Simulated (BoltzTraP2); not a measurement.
# AgCl: the thermopower peaks and the band gap

Chlorargyrite (AgCl), cubic, space group Fm3̄m (No. 225), a = 5.470 Å. Bands from the unnamed code with PBE, interpolated and summed by BoltzTraP2 with a constant relaxation time.

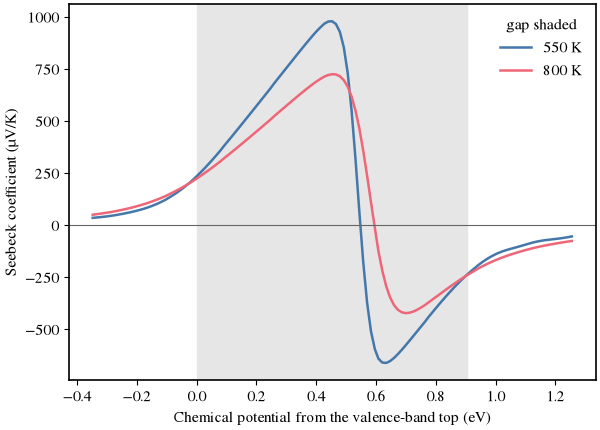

At 550 K S reaches 978 µV/K on the hole side of the gap and −662 µV/K on the electron side. It passes through zero at 0.55 eV, where the parts of holes and electrons cancel. The rule of Goldsmid and Sharp, E_g ≈ 2e|S|T at the largest |S|, gives 1.08 eV; the gap of these bands is 0.91 eV. The rule is rough where one side conducts better than the other, as here. PBE tends to make gaps too small, and the peaks with them. The bands have no spin–orbit coupling, which in a crystal with Ag shifts and splits the band edges somewhat.

Unless a measurement is named, the values are calculated.

Measured cost of this study's runs, whether or not they are used above (PBE, AgCl, 2 atoms), all on 4 threads of Arm Neoverse V1, shared host:

| program | run | k-mesh | cutoff | dense mesh | wall time |
| --- | --- | --- | --- | --- | --- |
| unnamed code | SCF | 8×8×8 | 420 eV | – | 0.79 s |
| unnamed code | SCF, dense-mesh levels and bands, from a saved state | 8×8×8 | 420 eV | 18×18×18 | 2.4 s |
| BoltzTraP2 | BoltzTraP2 interpolation and integration | – | – | 18×18×18 | 5.7 s |
